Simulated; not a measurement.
**Geometry relaxation of SO2**

SO2, computed with RKS PBE0-D4/def2-TZVP.

Figures and captions count atoms from 1; the log counts them from 0 in places.

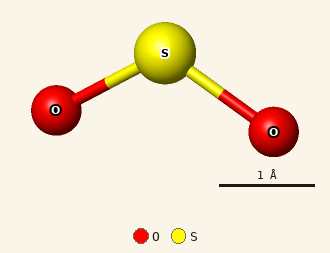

The starting structure (ball-and-stick view, seen at a tilt). Bond lengths as drawn: O–S 1.43 Å.

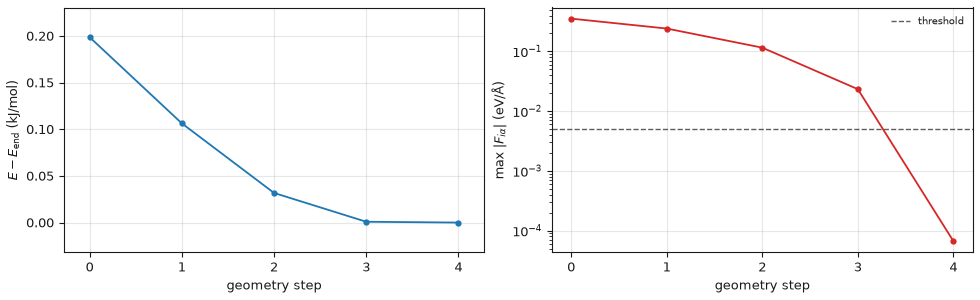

Progress of the relaxation, step by step (the first geometry is step 0 here and step 1 in the log). S2 moves most after the best rigid fit: 0.008 Å. By element the largest moves are S 0.008 Å, O 0.006 Å. The energy falls by 0.20 kJ/mol in 4 geometry steps. The largest force component goes from 0.35 to under 0.0001 eV/Å. (Atoms are counted from 1 in the order of the input.)

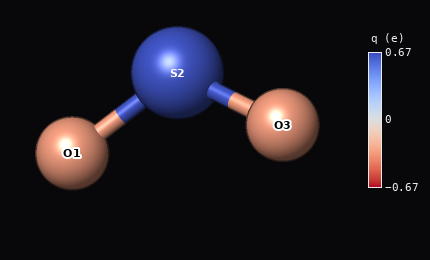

Mulliken charges, as the colour of each atom (ball-and-stick view, seen at a tilt; atoms are numbered from 1 in the order of the input; Mulliken charges depend strongly on the basis). By element: O −0.32 and S +0.64 e.

The input that produced these results follows, with the program's output.

### The input
```yaml
crystal:
  periodic: [false, false, false]
  atoms:
    - {symbol: O, position_ang: [-1.192609, -0.571481, 1.408174]}
    - {symbol: S, position_ang: [-0.259526, 0.514706, 1.332793]}
    - {symbol: O, position_ang: [1.126718, 0.224383, 1.556661]}
basis:
  gaussian: {orbitals: def2-TZVP}
hamiltonian: {xc: pbe0, dispersion: d4}
relax: {f_tol: 0.005, max_steps: 200}
```

Run as:
```bash
dft run in.yaml --threads 4 --pin off --events-out ev --progress --plain --max-ram 9574MiB
```

### The program's output
```
Functional definition: PBE0
  name "PBE0"
  cite "Adamo & Barone, J. Chem. Phys. 110, 6158 (1999) doi:10.1063/1.478522"
  cite "Perdew, Burke & Ernzerhof, Phys. Rev. Lett. 77, 3865 (1996) doi:10.1103/PhysRevLett.77.3865"
  parent pbe
  parameter a = 0.25
  parameter kappa = 0.804
  parameter beta = 0.06672455060314922
  exchange = (1 - a)*pbe_x(kappa = kappa, mu = beta*pi^2/3) + a*exact_x
  correlation = pbe_c(beta = beta)
573 factors; their error is unknown
mean field evaluation 1: about -14915.9411 eV, gradient 6.6e1 eV
mean field evaluation 2: about -14895.4010 eV, gradient 1.3e2 eV
mean field evaluation 4: about -14922.9782 eV, gradient 1.9e0 eV
mean field evaluation 8: about -14923.0228 eV, gradient 1.7e-1 eV
mean field evaluation 16: about -14923.0228 eV, gradient 7.5e-6 eV
mean field -14923.02278960 eV, -548.4109723297 hartree, gradient 7.5e-6 eV, S^2 0.000000; 0 other end points of the search recorded, 0 dependent functions left out
the calculation of the forces begins
reference -14923.02280540 eV, -548.4109729102 hartree; 16, 16 occupied and 83, 83 virtual orbitals, 573 factors
relax step   1: F+E_penalty+E_count = -14923.05859294 eV  Δ(F+E_penalty+E_count) = +0.000e0 eV  max|allowed force component| = 3.548e-1 eV/Å  Δτ_max = 0.0000 Å  (27 SCF iters, accepted)
these checks for a lower state are left out or cut short: starts, cluster_reference, orbital_swaps, neighbouring_geometries, increment
573 factors; their error is unknown
mean field -14923.02374496 eV, -548.4110074384 hartree, gradient 1.5e-5 eV, S^2 0.000000; 0 other end points of the search recorded, 0 dependent functions left out
the calculation of the forces begins
reference -14923.02376076 eV, -548.4110080190 hartree; 16, 16 occupied and 83, 83 virtual orbitals, 573 factors
relax step   2: F+E_penalty+E_count = -14923.05954952 eV  Δ(F+E_penalty+E_count) = -9.566e-4 eV  max|allowed force component| = 2.421e-1 eV/Å  Δτ_max = 0.0021 Å  (31 SCF iters, accepted)
these checks for a lower state are left out or cut short: starts, cluster_reference, orbital_swaps, neighbouring_geometries, increment
573 factors; their error is unknown
mean field evaluation 32: about -14923.0245 eV, gradient 1.6e-5 eV
mean field -14923.02453240 eV, -548.4110363764 hartree, gradient 1.6e-5 eV, S^2 0.000000; 0 other end points of the search recorded, 0 dependent functions left out
the calculation of the forces begins
reference -14923.02454821 eV, -548.4110369574 hartree; 16, 16 occupied and 83, 83 virtual orbitals, 573 factors
relax step   3: F+E_penalty+E_count = -14923.06032345 eV  Δ(F+E_penalty+E_count) = -7.739e-4 eV  max|allowed force component| = 1.159e-1 eV/Å  Δτ_max = 0.0079 Å  (30 SCF iters, accepted)
these checks for a lower state are left out or cut short: starts, cluster_reference, orbital_swaps, neighbouring_geometries, increment
573 factors; their error is unknown
mean field -14923.02484084 eV, -548.4110477113 hartree, gradient 1.5e-5 eV, S^2 0.000000; 0 other end points of the search recorded, 0 dependent functions left out
the calculation of the forces begins
reference -14923.02485664 eV, -548.4110482921 hartree; 16, 16 occupied and 83, 83 virtual orbitals, 573 factors
relax step   4: F+E_penalty+E_count = -14923.06064302 eV  Δ(F+E_penalty+E_count) = -3.196e-4 eV  max|allowed force component| = 2.340e-2 eV/Å  Δτ_max = 0.0035 Å  (32 SCF iters, accepted)
these checks for a lower state are left out or cut short: starts, cluster_reference, orbital_swaps, neighbouring_geometries, increment
573 factors; their error is unknown
mean field -14923.02485062 eV, -548.4110480706 hartree, gradient 8.9e-6 eV, S^2 0.000000; 0 other end points of the search recorded, 0 dependent functions left out
the calculation of the forces begins
reference -14923.02486642 eV, -548.4110486514 hartree; 16, 16 occupied and 83, 83 virtual orbitals, 573 factors
relax step   5: F+E_penalty+E_count = -14923.06065151 eV  Δ(F+E_penalty+E_count) = -8.496e-6 eV  max|allowed force component| = 6.685e-5 eV/Å  Δτ_max = 0.0003 Å  (32 SCF iters, accepted)
573 factors; their error is unknown
mean field evaluation 64: about -14923.0249 eV, gradient 7.5e-6 eV
mean field -14923.02485062 eV, -548.4110480706 hartree, gradient 1.9e-5 eV, S^2 0.000000; 1 other end points of the search recorded, 0 dependent functions left out
the calculation of the forces begins
reference -14923.02486642 eV, -548.4110486514 hartree; 16, 16 occupied and 83, 83 virtual orbitals, 573 factors
Total energy: -14923.06066732 eV, -548.4123643102 hartree
Atom 0 at    -1.197854    -0.569027     1.407088 Å, force    -0.000002     0.000017    -0.000003 eV/Å
Atom 1 at    -0.257016     0.507062     1.334454 Å, force    -0.000064    -0.000017    -0.000005 eV/Å
Atom 2 at     1.129453     0.229572     1.556086 Å, force     0.000067    -0.000000     0.000008 eV/Å
Dipole moment:    -0.107843     0.327571    -0.071213 e Å
```

### Trajectory as extended XYZ (Å, eV, eV/Å), 5 frames, from step=1 to step=5
```
3
Properties=species:S:1:pos:R:3:forces:R:3 step=1 energy=-14923.05859
O    -1.1926   -0.5715    1.4082    0.0051   0.1993  -0.0345
S    -0.2595    0.5147    1.3328    0.1157  -0.3548   0.0770
O     1.1267    0.2244    1.5567   -0.1208   0.1555  -0.0425
3
Properties=species:S:1:pos:R:3:forces:R:3 step=2 energy=-14923.05955
O    -1.1935   -0.5707    1.4079   -0.0169   0.1290  -0.0249
S    -0.2589    0.5127    1.3332    0.0791  -0.2421   0.0526
O     1.1270    0.2256    1.5565   -0.0622   0.1131  -0.0277
3
Properties=species:S:1:pos:R:3:forces:R:3 step=3 energy=-14923.06032
O    -1.2011   -0.5693    1.4067    0.1047   0.0553   0.0033
S    -0.2565    0.5055    1.3348    0.0112  -0.0348   0.0075
O     1.1322    0.2314    1.5561   -0.1159  -0.0205  -0.0108
3
Properties=species:S:1:pos:R:3:forces:R:3 step=4 energy=-14923.06064
O    -1.1977   -0.5689    1.4071   -0.0155  -0.0183   0.0013
S    -0.2570    0.5069    1.3345   -0.0078   0.0234  -0.0051
O     1.1292    0.2296    1.5561    0.0234  -0.0051   0.0038
3
Properties=species:S:1:pos:R:3:forces:R:3 step=5 energy=-14923.06065
O    -1.1979   -0.5690    1.4071    0.0000   0.0000   0.0000
S    -0.2570    0.5071    1.3345   -0.0001   0.0000   0.0000
O     1.1295    0.2296    1.5561    0.0001   0.0000   0.0000
```

### Key numbers

- outcome: converged
- total energy: −14923.0607 eV
- mean-field energy: −14923.0249 eV
- dispersion energy: −0.0358 eV
- SCF solution under orbital rotations: stable
- largest force (length of the vector) at the end: under 0.001 eV/Å
- dipole moment: 1.69 D
- hardware: 4 threads of Arm Neoverse V2, 23 GiB of memory available, shared host
- wall time: 2.6 s (CPU time 8.8 s)
- peak memory: 0.44 GiB
